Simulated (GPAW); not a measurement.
**HfSeS (P3m1): G0W0 on several meshes in GPAW**

How does the mesh move the gap of HfSeS (P3m1)?

Main program and level: GPAW 26.7.0; LDA and many-body steps on it, plane waves.

## (1) The structure

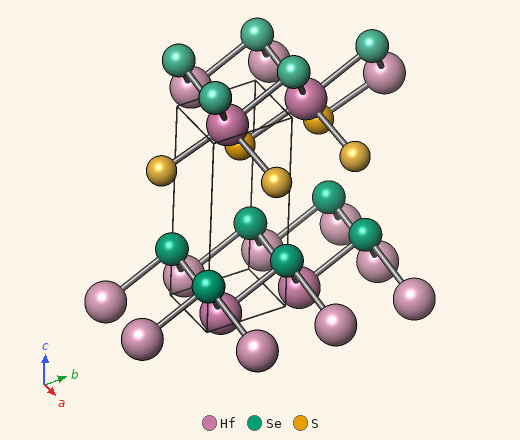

Start, viewed slightly off an axis; hafnium pink, selenium teal, sulfur orange. 1×2×1 cells are drawn. Some periodic images of atoms are drawn too.

Coordinates:

```cif
data_structure
_symmetry_space_group_name_H-M 'P3m1'
_symmetry_Int_Tables_number 156
_cell_length_a 3.7020
_cell_length_b 3.7020
_cell_length_c 6.2832
_cell_angle_alpha 90.000
_cell_angle_beta 90.000
_cell_angle_gamma 120.000
_cell_volume 74.57
loop_
_atom_site_label
_atom_site_type_symbol
_atom_site_symmetry_multiplicity
_atom_site_Wyckoff_symbol
_atom_site_fract_x
_atom_site_fract_y
_atom_site_fract_z
_atom_site_occupancy
Hf1 Hf 1 c 0.66667 0.33333 0.98812 1
Se1 Se 1 a 0.00000 0.00000 0.24248 1
S1 S 1 b 0.33333 0.66667 0.76939 1
```

The cell and positions are those that the Materials Project relaxed with its own functionals (PBE, PBE+U or r2SCAN), kept fixed. Spin-orbit coupling is left out unless a step names it.

## (2) Empty states on the mesh, 3×3×2 mesh, 352 bands

This step: GPAW 26.7.0; DFT, LDA, plane waves, PAW.

The sums over transitions need many empty states on a uniform mesh; this step solves for them.

The input, run.py:

```python
import json
import numpy as np
from gpaw.mpi import world
from gpaw import GPAW

calc = GPAW('gs.gpw').fixed_density(kpts={'size': (3, 3, 2), 'gamma': True},
    parallel={'domain': 1, 'band': 1},
    txt='nscf.txt')
calc.diagonalize_full_hamiltonian(nbands=352)
calc.write('full.gpw', mode='all')
res = {}
kpts = calc.get_ibz_k_points()
res['kpts'] = kpts
res['eigenvalues'] = [calc.get_eigenvalues(kpt=k) for k in range(len(kpts))]
res['n_electrons'] = calc.get_number_of_electrons()

if world.rank == 0:
    with open('result.json', 'w') as f:
        json.dump(res, f, default=lambda x: x.tolist())
```

On the command line:

```sh
mpirun -n 4 gpaw python run.py
```

Numbers of over 12 decimals in the logs are rounded to 6 here.

What it wrote:

```text
Diagonalizing LCAO Hamiltonian
Converting LCAO to pw mode
convergence criteria:
- Maximum integral of absolute [eigenst]ate change: 4e-08 eV^2 / valence electron
maximum number of iterations: 100

SCF iterations
|iter     |     time |      energy | eigst |  dens |
|iter:   1|  |             | +0.49 |       |
|iter:   2|  |             | -0.85 |       |
|iter:   3|  |             | -2.07 |       |
[...]
|iter:   9|  |             | -6.74 |       |
|iter:  10|  |             | -7.29 |       |
|iter:  11|  |             | -7.72c|       |
SCF steps: 11
  __  _  _
 | _ |_)|_||  |
 |__||  | ||/\| - 26.7.0

Input parameters:
  mode=PW(ecut=450.000000),
  convergence={'density': 1e-06, 'bands': -3},
  gpts=array([20, 20, 32]),
  kpts=MonkhorstPack(size=(3, 3, 2), gamma=True),
  maxiter=100,
  nbands=19,
  occupations=Occupations(name='fermi-dirac', width=0.001, fixmagmom=False),
  parallel={'domain': 1, 'band': 1},
  xc=XC(name='LDA')
Matrix size: 1629x1629
# Writing to full.gpw (mode='all')
  [... matrices ...]

timing:  # [seconds]
  Total: 7.947  # ━━━━━━━━━━━━━━━━━━━━━━━━━━━━━━━━━━━━━━━━━━━━━━━━━━━━━━━━━━━
```

Run time: 13 s. Hardware: 4 MPI ranks of Intel Xeon 6975P-C (Granite Rapids), shared host; peak memory 1.4 GiB.

Numbers from this step:

```yaml
gap: 0.8242 eV
k_of_the_valence_top: 0, 0, 0
k_of_the_conduction_bottom: 0.3333, 0, 0.5
least_direct_gap: 1.471 eV
k_points_computed: 6
lowest_point_of_the_top_converged_band_above_the_valence_top: 148.9962 eV
```

On this mesh the gap is 0.824 eV.

## (3) 3×3×2

G0W0 replaces the xc potential by the self-energy, built once from these orbitals. Only a window of levels is corrected, while the sums run over the empty bands that the input names.

This step: G0W0 on LDA, plane waves, PAW.

The input, run.py:

```python
import json
import numpy as np
from gpaw.mpi import world
from gpaw.response.g0w0 import G0W0

gw = G0W0('full.gpw',
    filename='gw',
    kpts=[0, 3],
    bands=(10, 14),
    ecut=48,
    nbands=56,
    integrate_gamma='WS',
    ppa=True)
gw.calculate()
res = {mode: {k: v for k, v in r.items() if k != 'sigma_eskwn'}
       for mode, r in gw.all_results.items()}

if world.rank == 0:
    with open('result.json', 'w') as f:
        json.dump(res, f, default=lambda x: x.tolist())
```

On the command line:

```sh
mpirun -n 4 gpaw python run.py
```

What it wrote:

```text
Using integrator: PointIntegrator
FrequencyGridDescriptor(from 0.000+0.000j to 0.000+27.211j eV, 2 points)
Nonperiodic BCs:  [False False False]
Using integrator: PointIntegrator
FrequencyGridDescriptor(from 0.000+0.000j to 0.000+27.211j eV, 2 points)
Nonperiodic BCs:  [False False False]
  ___  _ _ _
 |   || | | |
 | | || | | |
 |__ ||_____|
 |___|

BZ k-points: Symmetries present (total): 6

  [... matrices ...]
18 k-points: 3 x 3 x 2 Monkhorst-Pack grid + [0.000000,0.000000,1/4]
6 k-points in the irreducible part of the Brillouin zone
       k-points in crystal coordinates                weights
   0:     0.00000000    0.00000000    0.00000000          1/18
   1:     0.00000000    0.00000000    0.50000000          1/18
   2:     0.33333333    0.00000000    0.00000000          6/18
   3:     0.33333333    0.00000000    0.50000000          6/18
   4:     0.33333333    0.33333333    0.00000000          2/18
   5:     0.33333333    0.33333333    0.50000000          2/18

Distributing spins, k-points and bands (1 x 2 x 4) over 4 processes
Number of blocks: 1

Quasi particle states:
k-points (IBZ indices): [0, 3]
Band range: (10, 14)
  [... matrices ...]
Computational parameters:
Plane wave cut-off: 48 eV
Number of bands: 56
Coulomb cutoff: None
Broadening: 0.1 eV

fxc modes: GW
Kernel: RPA
Using Godby-Needs plasmon-pole approximation:
  Fitting energy: i*E0, E0 = 1.000 Hartree
Summing all q:

Calculating screened Coulomb potential
No Coulomb truncation
FrequencyGridDescriptor(from 0.000+0.000j to 0.000+27.211j eV, 2 points)
Removing empty qpoint cache files...

Calculating chi0 body with:
    Ground state adapter containing:
    Number of spins: 1
    Number of kpoints: 18
    Number of irreducible kpoints: 6
    Number of completely occupied states: 12
    Number of partially occupied states: 12
    Occupied states memory: 2.34375 M / cpu

    Linear response parametrization:
    q_c: [0.0, 0.0, 0.0]
    Number of frequency points: 2
    Planewave cutoff: 48.0
    Number of bands: 56
    Number of planewaves: 55
    Broadening (eta): 1e-06
    comm.size: 4
    kncomm.size: 4
    blockcomm.size: 1

    Memory estimate of potentially large arrays:
        chi0_wGG: 0.092316 M / cpu
Integrating chi0 body.

Symmetries of q_c:
    Direct symmetries (Uq -> q): 6
    Indirect symmetries (TUq -> q): 6
In total 12 allowed symmetries.

  [... matrices ...]
6 groups of equivalent kpoints. 66.666667% reduction.

Integral kind: response function
Integrating chi0 head and wings.

Symmetries of q_c:
    Direct symmetries (Uq -> q): 6
    Indirect symmetries (TUq -> q): 6
In total 12 allowed symmetries.

  [... matrices ...]
6 groups of equivalent kpoints. 66.666667% reduction.

Integral kind: response function wings

Calculating chi0 body with:
    Ground state adapter containing:
    Number of spins: 1
    Number of kpoints: 18
    Number of irreducible kpoints: 6
    Number of completely occupied states: 12
    Number of partially occupied states: 12
    Occupied states memory: 2.34375 M / cpu

[... the further q-points ...]

Results:
f:      Occupation numbers
eps:     KS-eigenvalues [eV]
vxc:     KS vxc [eV]
exx:     Exact exchange [eV]
sigma:   Self-energies [eV]
dsigma:  Self-energy derivatives
Z:       Renormalization factors
qp:      QP-energies [eV]

k-point 0 (0): (0.000, 0.000, 0.000)                GW
band       f     eps     vxc     exx   sigma  dsigma       Z      qp
                                                                   GW
  10   1.000   4.917 -16.201 -18.284   2.368  -0.261   0.793   5.143
  11   1.000   4.917 -16.201 -18.284   2.371  -0.261   0.793   5.145
  12   0.000   6.387 -16.354 -10.569  -4.078  -0.257   0.795   7.745
  13   0.000   6.387 -16.354 -10.569  -4.077  -0.257   0.795   7.745

k-point 1 (3): (0.333, 0.000, 0.500)                GW
band       f     eps     vxc     exx   sigma  dsigma       Z      qp
                                                                   GW
  10   1.000   3.758 -15.114 -17.521   2.528  -0.271   0.787   3.853
  11   1.000   3.793 -15.575 -17.858   2.446  -0.266   0.790   3.922
  12   0.000   5.741 -14.832  -9.719  -3.684  -0.252   0.799   6.882
  13   0.000   7.972 -17.747 -11.422  -4.452  -0.272   0.786   9.445
```

Elapsed: 9 s, on 4 MPI ranks; peak memory 1.2 GiB.

Numbers from this step:

- G0W0 gap on the points computed: 1.737 eV
- least direct G0W0 gap on the computed points: 2.599 eV
- Z at the valence top: 0.7931
- Z at the conduction bottom: 0.7987
- starting gap on the mesh: 0.8242 eV
- k of the valence top: 0, 0, 0
- k of the conduction bottom: 0.3333, 0, 0.5

The gap on the mesh goes from 0.82 eV to 1.74 eV, a correction of +0.91 eV.

## (4) Empty states on the mesh, 6×6×4 mesh, 66 bands

This step: DFT, LDA, plane waves, PAW.

The input, run.py:

```python
import json
import numpy as np
from gpaw.mpi import world
from gpaw import GPAW

calc = GPAW('gs.gpw').fixed_density(kpts={'size': (6, 6, 4), 'gamma': True},
    nbands=77,
    convergence={'bands': 66},
    txt='nscf.txt')
calc.write('full.gpw', mode='all')
res = {}
kpts = calc.get_ibz_k_points()
res['kpts'] = kpts
res['eigenvalues'] = [calc.get_eigenvalues(kpt=k) for k in range(len(kpts))]
res['n_electrons'] = calc.get_number_of_electrons()

if world.rank == 0:
    with open('result.json', 'w') as f:
        json.dump(res, f, default=lambda x: x.tolist())
```

On the command line:

```sh
mpirun -n 4 gpaw python run.py
```

What it wrote:

```text
Diagonalizing LCAO Hamiltonian
Converting LCAO to pw mode
convergence criteria:
- Maximum integral of absolute [eigenst]ate change: 4e-08 eV^2 / valence electron
maximum number of iterations: 100

SCF iterations
|iter     |     time |      energy | eigst |  dens |
|iter:   1|  |             | +3.74 |       |
|iter:   2|  |             | +2.49 |       |
|iter:   3|  |             | +1.28 |       |
[...]
|iter:  13|  |             | -6.45 |       |
|iter:  14|  |             | -6.95 |       |
|iter:  15|  |             | -7.48c|       |
SCF steps: 15
  __  _  _
 | _ |_)|_||  |
 |__||  | ||/\| - 26.7.0

Input parameters:
  mode=PW(ecut=450.000000),
  convergence={'bands': 66},
  gpts=array([20, 20, 32]),
  kpts=MonkhorstPack(size=(6, 6, 4), gamma=True),
  maxiter=100,
  nbands=77,
  occupations=Occupations(name='fermi-dirac', width=0.001, fixmagmom=False),
  parallel={},
  xc=XC(name='LDA')
# Writing to full.gpw (mode='all')
  [... matrices ...]

timing:  # [seconds]
  Total: 0.081  # ━━━━━━━━━━━━━━━━━━━━━━━━━━━━━━━━━━━━━━━━━━━━━━━━━━━━━━━━━━━
```

It took 19 s on 4 MPI ranks; peak memory 0.79 GiB.

Numbers from this step:

```yaml
gap: 0.6467 eV
k_of_the_valence_top: 0, 0, 0
k_of_the_conduction_bottom: 0.5, 0.5, 0.5
least_direct_gap: 1.471 eV
k_points_computed: 24
lowest_point_of_the_top_converged_band_above_the_valence_top: 38.26 eV
```

On this mesh the gap is 0.647 eV.

## (5) 6×6×4

This step: G0W0 on LDA, plane waves, PAW.

The input, run.py:

```python
import json
import numpy as np
from gpaw.mpi import world
from gpaw.response.g0w0 import G0W0

gw = G0W0('full.gpw',
    filename='gw',
    kpts=[0, 23],
    bands=(10, 14),
    ecut=48,
    nbands=56,
    integrate_gamma='WS',
    ppa=True)
gw.calculate()
res = {mode: {k: v for k, v in r.items() if k != 'sigma_eskwn'}
       for mode, r in gw.all_results.items()}

if world.rank == 0:
    with open('result.json', 'w') as f:
        json.dump(res, f, default=lambda x: x.tolist())
```

On the command line:

```sh
mpirun -n 4 gpaw python run.py
```

What it wrote:

```text
Using integrator: PointIntegrator
FrequencyGridDescriptor(from 0.000+0.000j to 0.000+27.211j eV, 2 points)
Nonperiodic BCs:  [False False False]
Using integrator: PointIntegrator
FrequencyGridDescriptor(from 0.000+0.000j to 0.000+27.211j eV, 2 points)
Nonperiodic BCs:  [False False False]
  ___  _ _ _
 |   || | | |
 | | || | | |
 |__ ||_____|
 |___|

BZ k-points: Symmetries present (total): 6

  [... matrices ...]
144 k-points: 6 x 6 x 4 Monkhorst-Pack grid + [1/12,1/12,1/8]
24 k-points in the irreducible part of the Brillouin zone
       k-points in crystal coordinates                weights
   0:     0.00000000    0.00000000    0.00000000          1/144
   1:     0.00000000    0.00000000    0.25000000          2/144
   2:     0.00000000    0.00000000    0.50000000          1/144
[...]
9:     0.33333333   -0.16666667    0.50000000          6/144
          ...
  23:     0.50000000    0.50000000    0.50000000          3/144

Distributing spins, k-points and bands (1 x 2 x 4) over 4 processes
Number of blocks: 1

Quasi particle states:
k-points (IBZ indices): [0, 23]
Band range: (10, 14)
  [... matrices ...]
Computational parameters:
Plane wave cut-off: 48 eV
Number of bands: 56
Coulomb cutoff: None
Broadening: 0.1 eV

fxc modes: GW
Kernel: RPA
Using Godby-Needs plasmon-pole approximation:
  Fitting energy: i*E0, E0 = 1.000 Hartree
Summing all q:

Calculating screened Coulomb potential
No Coulomb truncation
FrequencyGridDescriptor(from 0.000+0.000j to 0.000+27.211j eV, 2 points)
Removing empty qpoint cache files...

Calculating chi0 body with:
    Ground state adapter containing:
    Number of spins: 1
    Number of kpoints: 144
    Number of irreducible kpoints: 24
    Number of completely occupied states: 12
[...]
q_c: [1.3877787807814457e-17, 1.3877787807814457e-17, 0.0]
    Number of frequency points: 2
    Planewave cutoff: 48.0
    Number of bands: 56
    Number of planewaves: 55
    Broadening (eta): 1e-06
    comm.size: 4
    kncomm.size: 4
    blockcomm.size: 1

    Memory estimate of potentially large arrays:
        chi0_wGG: 0.092316 M / cpu
Integrating chi0 body.

Symmetries of q_c:
    Direct symmetries (Uq -> q): 6
    Indirect symmetries (TUq -> q): 6
In total 12 allowed symmetries.

  [... matrices ...]
24 groups of equivalent kpoints. 83.333333% reduction.

Integral kind: response function
Integrating chi0 head and wings.

Symmetries of q_c:
    Direct symmetries (Uq -> q): 6
    Indirect symmetries (TUq -> q): 6
In total 12 allowed symmetries.

  [... matrices ...]
24 groups of equivalent kpoints. 83.333333% reduction.

Integral kind: response function wings

Calculating chi0 body with:
    Ground state adapter containing:
    Number of spins: 1
    Number of kpoints: 144
    Number of irreducible kpoints: 24
    Number of completely occupied states: 12
    Number of partially occupied states: 12
[... the further q-points ...]

Results:
f:      Occupation numbers
eps:     KS-eigenvalues [eV]
vxc:     KS vxc [eV]
exx:     Exact exchange [eV]
sigma:   Self-energies [eV]
dsigma:  Self-energy derivatives
Z:       Renormalization factors
qp:      QP-energies [eV]

k-point 0 (0): (0.000, 0.000, 0.000)                GW
band       f     eps     vxc     exx   sigma  dsigma       Z      qp
                                                                   GW
  10   1.000   4.917 -16.201 -17.796   1.960  -0.258   0.795   5.208
  11   1.000   4.917 -16.201 -17.796   1.961  -0.258   0.795   5.208
  12   0.000   6.387 -16.354 -10.926  -3.787  -0.253   0.798   7.696
[...]
k-point 1 (23): (0.500, 0.500, 0.500)                GW
band       f     eps     vxc     exx   sigma  dsigma       Z      qp
                                                                   GW
[...]
12   0.000   5.563 -14.762 -10.140  -3.282  -0.250   0.800   6.635
  13   0.000   8.235 -18.432 -11.725  -4.712  -0.273   0.786   9.804
```

Elapsed: 63 s, on 4 MPI ranks; peak memory 1.7 GiB.

Numbers from this step:

```yaml
g0w0_gap_on_the_points_computed: 1.427 eV
least_direct_g0w0_gap_on_the_computed_points: 2.488 eV
z_at_the_valence_top: 0.7951
z_at_the_conduction_bottom: 0.8002
starting_gap_on_the_mesh: 0.6467 eV
k_of_the_valence_top: 0, 0, 0
k_of_the_conduction_bottom: 0.5, 0.5, 0.5
```

Against G0W0 in GPAW (3×3×2 mesh, 56 bands, screening to 48 eV, Godby-Needs plasmon pole), the gap moves by −0.309 eV.

## (6) Side by side

Times are wall times on 4 MPI ranks of Intel Xeon 6975P-C (Granite Rapids), shared host, good to a factor of about two.

| run | mesh | bands | screening cutoff (eV) | DFT gap (eV) | gap on the mesh (eV) | direct (eV) | time |
| --- | --- | --- | --- | --- | --- | --- | --- |
| 3×3×2 | 3×3×2 | 56 | 48 | 0.824 | 1.737 | 2.599 | 9 s |
| 6×6×4 | 6×6×4 | 56 | 48 | 0.647 | 1.427 | 2.488 | 63 s |

## (7) Outcome

* 3×3×2: 1.737 eV
* 6×6×4: 1.427 eV
* known limits: not at the basis limit; no spin-orbit coupling; coarse k mesh

6×6×4: −0.309 eV against 3×3×2, −0.178 eV of it in the start. Bands and cutoff are finite, so the gap is not at the basis limit. The miss can reach some tenths of an eV and take either sign; the mesh is an error of its own. These stock PAW sets were not made for GW; the filled d or f shell of Hf and Se lies in the frozen core, which bears on start and correction. In the G0W0 runs levels were corrected at 2 k points alone, so a gap called «on the mesh» is the least over those, and an edge elsewhere would be missed. A denser mesh or path gives a starting gap of 0.65 eV: the GW mesh misses a band edge, so its gaps are not the fundamental one. The 3×3×2 mesh is coarse for this cell, which bears on the long-range parts of exchange and screening. The many-body steps are scalar-relativistic: spin-orbit coupling is not in them.

[Paths, hosts, dates, memory and timing lines, banners, echoed tables and standing remarks are left out of the program output.]

[Logs are printed without paths, hosts, clocks, repeated set-up lines and the standing remarks that a program may print on its own settings, such as how far it seeks lower states.]

[Runs of the session that timed out or met a known fault of the program may be left out.]

[Hosts, paths, dates, database ids (printed as entryN), source tags and the programs' standing remarks are cut or masked in the printed files.]
